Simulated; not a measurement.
**Phonons of MgO (Periclase, Fm-3m) against volume**

Does MgO (Periclase, Fm-3m) expand much on heating, by its phonons?

Calculated with an electronic-structure code; DFT LDA, scalar-relativistic, plane waves, PAW; PAW set soft_1.

The database entry behind the starting cell differs from later determinations by our own check (about 0.1 % long), so it need not match the best structure at ambient conditions.

## Step 1: The starting structure

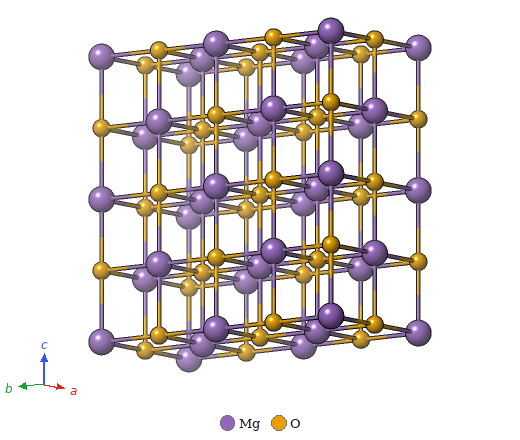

Start, viewed from a free direction; magnesium purple, oxygen orange. 1×2×2 cells are drawn. This picture shows the conventional cell, with its axes. Some periodic images of atoms are drawn too.

Structure file:

```cif
data_structure
_symmetry_space_group_name_H-M 'Fm-3m'
_symmetry_Int_Tables_number 225
_cell_length_a 4.1607
_cell_length_b 4.1607
_cell_length_c 4.1607
_cell_angle_alpha 90.000
_cell_angle_beta 90.000
_cell_angle_gamma 90.000
_cell_volume 72.03
loop_
_atom_site_label
_atom_site_type_symbol
_atom_site_symmetry_multiplicity
_atom_site_Wyckoff_symbol
_atom_site_fract_x
_atom_site_fract_y
_atom_site_fract_z
_atom_site_occupancy
Mg1 Mg 4 a 0.00000 0.00000 0.00000 1
O1 O 4 b 0.50000 0.00000 0.00000 1
```

## Step 2: Phonons on a q mesh

The cell comes from relaxations at this level that are not shown. Stability and thermal properties need the whole zone. Linear response on a 4×4×4 q mesh gives force constants as far as a supercell of that size would, and the tensors from the zone-centre run are typed in so that the long-range dipole term is interpolated apart.

input.yaml reads:

```yaml
crystal:
  lattice:
    - [0.0, 2.0803324556, 2.0803324556]
    - [2.0803324556, 0.0, 2.0803324556]
    - [2.0803324556, 2.0803324556, 0.0]
  atoms:
    - { symbol: Mg, position: [0.0, 0.0, 0.0] }
    - { symbol: O, position: [0.5, 0.5, 0.5] }
kpoints:
  mp_grid: { grid: [8, 8, 8] }
hamiltonian:
  xc: lda
  pseudopotentials: { kind: paw, paw: { folder: soft_1 }, xc_functional: pbe }
scf:
  occupations: { method: fixed }
output:
  eigenvalues: true
phonons:
  method: dfpt
  qmesh: [4, 4, 4]
  temperatures: { t_max: 1000, t_step: 50 }
  qpath:
    path:
      - [[0.0, 0.0, 0.0], [0.5, 0.0, 0.5], [0.625, 0.25, 0.625]]
      - [[0.375, 0.375, 0.75], [0.0, 0.0, 0.0], [0.5, 0.5, 0.5], [0.5, 0.25, 0.75], [0.5, 0.0, 0.5]]
    npoints: 10
  non_analytic_term:
    high_frequency_dielectric_tensor: [[3.1833, 0.0, 0.0], [0.0, 3.1833, 0.0], [0.0, 0.0, 3.1833]]
    born_effective_charges:
      - { species: Mg, tensor: [[1.968, 0.0, 0.0], [0.0, 1.968, 0.0], [0.0, 0.0, 1.968]] }
      - { species: O, tensor: [[-1.968, 0.0, 0.0], [0.0, -1.968, 0.0], [0.0, 0.0, -1.968]] }
    source: "zone-centre run at this cell"
```

Launch:

```
> dft run input.yaml --threads 4 --pin off --max-ram 10240MiB --backend cpu --events-out ev --progress --plain --runs-dir out
```

Numbers of over 12 decimals in the logs are rounded to 6 here.

The log of the run:

```text
Engine: dft, aarch64-unknown-linux-gnu
Pseudopotentials: kind: paw
Pseudopotential: Mg, paw, valence charge 10, recommended cutoff 420 eV (normal), soft_1/Mg.paw
Pseudopotential: O, paw, valence charge 6, recommended cutoff 420 eV (normal), soft_1/O.paw
Functional definition: SPW92
  exchange = slater_x
  correlation = pw_c
Crystal: 2 atoms, lattice volume = 18.006 Å³
Basis set: ecut = 420 eV, 339 PW (Γ), exchange–correlation on 40×40×40 points (8 copies of the dense FFT grid, shifted against one another)
Bands: 12, of which v1, the nominal top of the filled ones, is band 8 counted from 1 (7 counted from 0)
Symmetry: 48 space group operations
k-points: 29 of 512
Non-local potential: Mg, projectors of the file, l = 0: 3, l = 1: 2, l = 2: 1
Non-local potential: O, projectors of the file, l = 0: 2, l = 1: 2, l = 2: 1
PAW form: soft (Blöchl's): semilocal exchange-correlation on the pseudo side does not see the compensation charge
PAW frozen core: Mg, regenerated for the run's functional, and the local potential with it (the file was generated under x = pbe(κ = 0.804, μ = 0.219515), c = pbe(β = 0.066725))
PAW frozen core: O, regenerated for the run's functional, and the local potential with it (the file was generated under x = pbe(κ = 0.804, μ = 0.219515), c = pbe(β = 0.066725))
PAW one-centre angular grid: Mg, 110 points (default); XC on 64 Gauss nodes
PAW one-centre angular grid: O, 110 points (default); XC on 64 Gauss nodes
Initial density: superposition of atomic densities (chi_scale 0.1, normalization cell, long waves kept (reshape's long-wave potential 0.00 eV rms))
Initial wavefunctions: pseudopotential atomic-orbital guess
Functional: x = slater, c = lda
SCF iter   1: F=—  HF=-2460.106123 eV  |F-HF|=—  |Δ(HF+E_count)|=         —  Δρ=6.81e-2  dr2=4.35e-1  ethr=3.10e-3  ⟨swp⟩=4.4  Hψ=1861  notcnv=0  defer=33
preconditioner: auto → none  [insulator: Δε(μ)=4.816 eV  Ē_g=18.551 eV  n_scr=8 (ndim 8)  ℏωp=24.8 eV  f_vac=0.000  ε∞_Penn≈2.8]
SCF iter   2: F=—  HF=-2460.042694 eV  |F-HF|=—  |Δ(HF+E_count)|=   6.34e-2  Δρ=2.62e-2  dr2=7.47e-2  ethr=2.72e-3  ⟨swp⟩=2.7  Hψ=708  notcnv=0  defer=48
SCF iter   3: F=—  HF=-2460.064871 eV  |F-HF|=—  |Δ(HF+E_count)|=   2.22e-2  Δρ=1.17e-2  dr2=1.42e-2  ethr=4.67e-4  ⟨swp⟩=2.7  Hψ=578  notcnv=0  defer=55
SCF iter   4: F=—  HF=-2460.062355 eV  |F-HF|=—  |Δ(HF+E_count)|=   2.52e-3  Δρ=2.99e-3  dr2=1.32e-3  ethr=8.89e-5  ⟨swp⟩=2.1  Hψ=517  notcnv=0  defer=56
SCF iter   5: F=—  HF=-2460.062345 eV  |F-HF|=—  |Δ(HF+E_count)|=   1.01e-5  Δρ=5.72e-4  dr2=4.47e-5  ethr=8.28e-6  ⟨swp⟩=2.3  Hψ=521  notcnv=0  defer=56
SCF iter   6: F=—  HF=-2460.062358 eV  |F-HF|=—  |Δ(HF+E_count)|=   1.34e-5  Δρ=5.65e-5  dr2=3.28e-7  ethr=2.80e-7  ⟨swp⟩=2.2  Hψ=468  notcnv=0  defer=1
SCF iter   7: F=—  HF=-2460.062360 eV  |F-HF|=—  |Δ(HF+E_count)|=   1.77e-6  Δρ=4.22e-6  dr2=1.08e-9  ethr=2.05e-9  ⟨swp⟩=2.0  Hψ=579  notcnv=0
SCF iter   8: F=—  HF=-2460.062360 eV  |F-HF|=—  |Δ(HF+E_count)|=  3.92e-10  Δρ=3.89e-7  dr2=1.49e-11  ethr=6.76e-12  ⟨swp⟩=2.6  Hψ=565  notcnv=0
SCF iter   9: F=-2460.062360 eV  HF=-2460.062360 eV  |F-HF|=0.00e0  |Δ(HF+E_count)|=  6.37e-12  Δρ=1.91e-8  dr2=1.75e-14  ethr=1.00e-12  ⟨swp⟩=6.1  Hψ=1673  notcnv=0
SCF 1 converged in 9 iterations: F = -2460.062360 eV  dr2 = 1.75e-14
  greatest PAW one-centre occupation: 1.000 electrons in one spin orbital (limit 2), on the Mg atom at site 0 (counted from 0), in its partial waves of l = 1
NSCF: frozen V_eff on 29 k-points
NSCF: frozen V_eff on 59 k-points
DFPT response loops at q = (0, 0, 0) (fractional): preconditioner auto → none (the input reference at scf.mixing.eps_inf says where Resta's filter doesn't serve); β = 0.50; Broyden in place of MSR1
NSCF: frozen V_eff on 576 k-points
DFPT response loops at q = (0, 0, 0.25) (fractional): mixed as the last ones told, above
NSCF: frozen V_eff on 300 k-points
DFPT response loops at q = (0, 0, -0.5) (fractional): mixed as the last ones told, above
NSCF: frozen V_eff on 328 k-points
DFPT response loops at q = (0, 0.25, 0.25) (fractional): mixed as the last ones told, above
NSCF: frozen V_eff on 1024 k-points
DFPT response loops at q = (0, 0.25, -0.5) (fractional): mixed as the last ones told, above
NSCF: frozen V_eff on 576 k-points
DFPT response loops at q = (0, 0.25, -0.25) (fractional): mixed as the last ones told, above
NSCF: frozen V_eff on 190 k-points
DFPT response loops at q = (0, -0.5, -0.5) (fractional): mixed as the last ones told, above
NSCF: frozen V_eff on 328 k-points
DFPT response loops at q = (0.25, -0.5, -0.25) (fractional): mixed as the last ones told, above
SCF converged after 9 iterations
Free energy (F): -2460.062360 eV
Harris-Foulkes:  -2460.062360 eV  (|F-HF|=0.00e0)
Internal energy: -2460.062360 eV  (E = F + TS)
E sigma→0 (E₀):  -2460.062360 eV
Fermi energy:    8.145138 eV
--- Per-component energies (eV) ---
  E_band       = -289.093730
  E_kinetic    = 243.460950
  E_local      = -1668.331076  (includes V_loc(G=0)·N_el)
  E_nonlocal   = 249.451115
  E_hartree    = 551.050139
  E_xc         = -99.495878
  E_vxc        = -128.368854  (∫ρ·V_xc dr)
  E_paw        = -431.151481  (= ΣΔE_a)
  E_vpaw       = -87.406976  (= ΣTr[D̂ρ^β])
  E_aug_tail   = 0.000831  (compensation charges beyond the density's cutoff)
  E_ewald      = -1305.294361
  E_core_change = 0.247401  (= ΣΔE_core)
  E_smearing   = -0.000000  (= −TS)
  E_closure    = -0.000000  (closes the sum)
  Σ components = -2460.062360   (vs F -2460.062360, Δ=0.00e0)
--- Band table (eV; the first three rows and the last of 29) ---
  k-point 0: bands = [... 4 lower, -9.0480, 8.1451, 8.1451, 8.1451, 13.1739, 23.8866, 23.8866, 23.8866]
  k-point 1: bands = [... 4 lower, -8.8604, 7.1699, 8.0345, 8.0345, 14.0729, 22.2221, 24.2619, 24.2619]
  k-point 2: bands = [... 4 lower, -8.3711, 5.3894, 7.7793, 7.7793, 15.4695, 20.7375, 24.8150, 24.8150]
  k-point 28: bands = [... 4 lower, -7.2431, 5.0449, 5.0449, 6.2761, 19.8487, 19.8487, 20.4671, 23.8941]
--- Phonons (Γ-DFPT): 2 representative perturbations + reference (Σ response iterations 6) ---
  ASR residual: 1.036e-5 → 0.000e0 eV/Å²; symmetrization residual: 5.791e-7 eV/Å²
  ASR residual per site (eV/Å²): 1.04e-5 4.03e-6
  Γ frequencies (cm⁻¹): 0.00 0.00 0.00 407.07 407.07 407.07
--- Phonons (arbitrary-q DFPT): 8 irreducible q on the 4×4×4 mesh ---
  q = [0.0000, 0.0000, 0.0000] (star 1, of the zone-centre solve; hermiticity 1.97e-7, symmetrization 4.27e-13): 0.00 0.00 0.00 407.07 407.07 407.07
  q = [0.0000, 0.0000, 0.2500] (star 8, 2 solved perturbations on 288 of 512 k-point pairs; hermiticity 2.10e-7, symmetrization 6.55e-8): 186.91 186.91 329.38 396.81 396.81 680.41
  q = [0.0000, 0.0000, -0.5000] (star 4, 2 solved perturbations on 150 of 512 k-point pairs; hermiticity 3.84e-7, symmetrization 1.92e-7): 283.35 283.35 369.19 369.19 550.85 574.44
  q = [0.0000, 0.2500, 0.2500] (star 6, 4 solved perturbations in 528 linear systems a pass and spin channel, the states on 164 of 512 k-point pairs; hermiticity 1.19e-7, symmetrization 2.29e-8): 218.38 218.38 334.09 431.16 431.16 624.25
  q = [0.0000, 0.2500, -0.5000] (star 24, 4 solved perturbations in 1600 linear systems a pass and spin channel, the states on 512 of 512 k-point pairs; hermiticity 1.49e-7, symmetrization 1.16e-8): 284.14 334.59 419.37 445.54 453.72 560.18
  q = [0.0000, 0.2500, -0.2500] (star 12, 4 solved perturbations in 904 linear systems a pass and spin channel, the states on 288 of 512 k-point pairs; hermiticity 1.48e-7, symmetrization 1.41e-8): 273.82 323.05 378.37 418.74 467.69 591.27
  q = [0.0000, -0.5000, -0.5000] (star 3, 4 solved perturbations in 308 linear systems a pass and spin channel, the states on 95 of 512 k-point pairs; hermiticity 1.07e-7, symmetrization 9.94e-9): 291.76 291.76 431.02 456.22 456.22 552.67
  q = [0.2500, -0.5000, -0.2500] (star 6, 4 solved perturbations in 502 linear systems a pass and spin channel, the states on 164 of 512 k-point pairs; hermiticity 1.05e-7, symmetrization 3.14e-8): 352.09 380.71 380.71 448.04 505.59 505.59
  sum rule: each row above includes the acoustic sum rule's correction from the zone centre's row sums; it moved no ω² by more than (0.34 cm⁻¹)²
  mesh force constants: q→R imaginary residual 2.12e-18; ASR residual 1.036e-5 → 0.000e0 eV/Å²; symmetrization residual 5.329e-15 eV/Å²
  interpolated dispersion: 63 rows × 6 modes
  density of states and harmonic sums: on the 28×28×28 q-mesh, interpolated from the force constants of a 4×4×4 supercell (with the dipole–dipole term of supplied tensors)
  largest difference from the sums on the solved wave vectors: F 7.67e-3 eV, S 1.18e-5 and C_V 3.95e-6 eV/K
  zero-point energy: 0.149844 eV/cell   skipped modes (ω ≤ 0): 3   left out of the sums: 2.28e-5 of the cell's modes: C_V's classical limit lies that fraction below 3 k_B per atom; for a crystal, a wire or a layer, F and S can be off by more, and a phonons.interpolated_qmesh denser along its periods is the remedy for the sampling
```

Wall time 17 s (4 threads of Arm Neoverse V2, shared host); peak memory 0.54 GiB; 64 s of CPU time.

Numbers from this step:

```yaml
gap_on_the_k_mesh: 5.029 eV
volume_per_atom: 9.003 Å³
sum_rule_residual_before_enforcement: 1.04e-5 eV/Å²
lowest_frequency_on_the_path: 0 cm⁻¹
point_group: m-3m
highest_frequency_on_the_path_or_at_a_solved_wavevector: 714.4 cm⁻¹
mean_frequency: 402.9 cm⁻¹
debye_temperature_second_moment: 778 K
logarithmic_mean_frequency: 384.5 cm⁻¹
highest_optical_mode_at_the_zone_centre_no_lo_to_term: 407.1 cm⁻¹
lowest_optical_zone_centre_mode: 407.1 cm⁻¹
lowest_mode_on_the_q_mesh_acoustic_modes_at_gamma_apart: 186.9 cm⁻¹
zero_point_energy_per_atom: 74.92 meV
heat_capacity_at_300_k: 18.31 J/(mol atoms K)
vibrational_entropy_at_300_k: 13.40 J/(mol atoms K)
```

Frequencies (cm⁻¹) solved at each irreducible wavevector; negative means imaginary. Frequencies by wavevector, by row:

```tsv
q in reciprocal lattice units	star	mode 1	mode 2	mode 3	mode 4	mode 5	mode 6
0 0 0	1	0	0	0	407.1	407.1	407.1
0 0 0.25	8	186.9	186.9	329.4	396.8	396.8	680.4
0 0 -0.5	4	283.4	283.4	369.2	369.2	550.9	574.4
0 0.25 0.25	6	218.4	218.4	334.1	431.2	431.2	624.2
0 0.25 -0.5	24	284.1	334.6	419.4	445.5	453.7	560.2
0 0.25 -0.25	12	273.8	323.1	378.4	418.7	467.7	591.3
0 -0.5 -0.5	3	291.8	291.8	431	456.2	456.2	552.7
0.25 -0.5 -0.25	6	352.1	380.7	380.7	448	505.6	505.6
```

Symmetry leaves 8 wavevectors to solve. The lowest mode among them, the acoustic zeros apart, lies at q = (0, 0, 0.25) and is real, 187 cm⁻¹.

## Step 3: Relaxing at another volume, volume ratio 0.97

The volume is scaled by 0.97 and held; symmetry leaves nothing to relax, so this is a single point. The modes can then be followed against volume.

input.yaml, the sections that differ from step 2:

```yaml
crystal:
  lattice:
    - [0.0, 2.0593175597, 2.0593175597]
    - [2.0593175597, 0.0, 2.0593175597]
    - [2.0593175597, 2.0593175597, 0.0]
  atoms:
    - { symbol: Mg, position: [0.0, 0.0, 0.0] }
    - { symbol: O, position: [0.5, 0.5, 0.5] }
output:
  forces: true
  stress: true
  eigenvalues: true
# kpoints, hamiltonian, scf: as in step 2
# phonons: removed
```

The log of the run:

```text
[...]
Crystal: 2 atoms, lattice volume = 17.466 Å³
Basis set: ecut = 420 eV, 331 PW (Γ)
Bands: 12, of which v1, the nominal top of the filled ones, is band 8 counted from 1 (7 counted from 0)
Symmetry: 48 space group operations
[...]
k-points: 29 of 512
[...]
--- Band table (eV; the first three rows and the last of 29) ---
  k-point 0: bands = [... 4 lower, -8.8188, 8.5424, 8.5424, 8.5424, 13.8875, 24.4491, 24.4491, 24.4491]
  k-point 1: bands = [... 4 lower, -8.6211, 7.5559, 8.4255, 8.4255, 14.7810, 22.7742, 24.8425, 24.8425]
  k-point 2: bands = [... 4 lower, -8.1038, 5.7275, 8.1569, 8.1569, 16.1565, 21.3275, 25.4580, 25.4580]
  k-point 28: bands = [... 4 lower, -6.9108, 5.3425, 5.3425, 6.6142, 20.4501, 20.4501, 21.2421, 24.7064]
[key lines of the parts left out:]
SCF converged after 7 iterations
Free energy (F): -2460.053113 eV
Fermi energy:    8.542389 eV
P = ⅓ Tr σ = 5.5669 GPa (55.669 kbar)
```

Wall time 0.23 s (4 threads); peak memory 0.25 GiB; 0.52 s of CPU time.

Numbers from this step:

```
pressure           : 5.567 GPa
gap on the k-mesh  : 5.345 eV
volume per atom    : 8.733 Å³
direct gap on mesh : 5.345 eV
```

At this level the gap is 5.35 eV on the k-mesh of the self-consistent run, which can miss the band edges.

(Part 1 of 2 ends here.)

[Logs are printed without paths, hosts, clocks, repeated set-up lines and the standing remarks that a program may print on its own settings, such as how far it seeks lower states.]

[Hosts, paths, dates, database ids (printed as entryN), source tags and the programs' standing remarks are cut or masked in the printed files.]
